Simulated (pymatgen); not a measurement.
# CoP₂ with part of its P replaced by Sb

CoP₂, monoclinic, space group P2₁/c (No. 14), a = 5.551 Å, b = 5.549 Å, c = 5.614 Å and β = 114.7°. Kinematic patterns for Cu Kα radiation (1.5418 Å), with 10 %, 20 % and 30 % of the P atoms replaced at random by Sb. Each pattern is scaled to its strongest line.

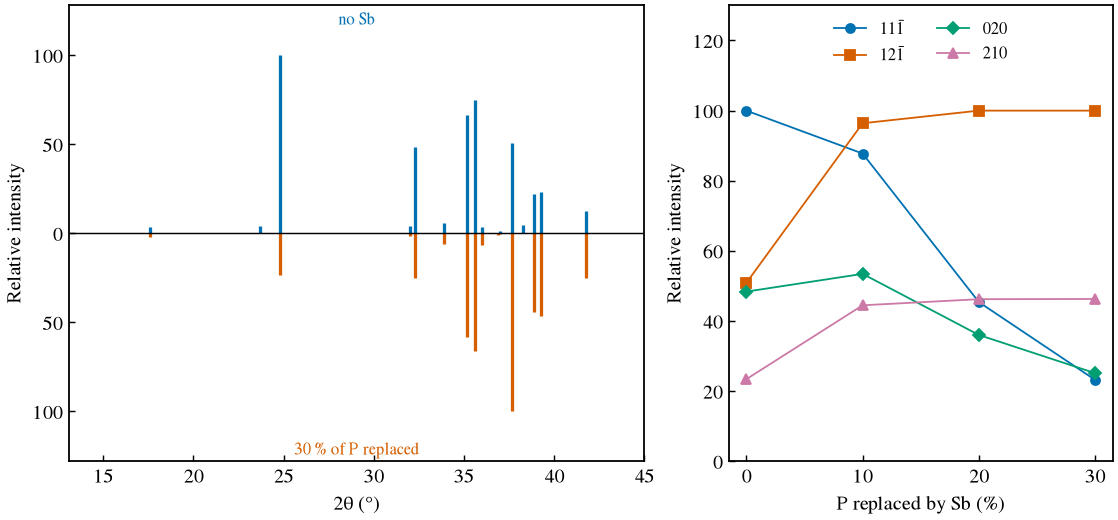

(111̄) at 24.82° changes most, from 100 % of the strongest line to 23 %. Sb has 51 electrons, P 15, so the site scatters X-rays more strongly, and lines in which it adds to or cancels the other atoms grow or fade. The cell was kept fixed, so the lines stay where they are; in a real solid solution the lattice constants would change too and shift them.

Unless a measurement is named, the values are calculated.

Measured cost of the runs behind these results (pymatgen, X-ray powder pattern, CoP2): 4 runs, 1.3 s each, on 1 thread of Arm Neoverse V2, shared host.
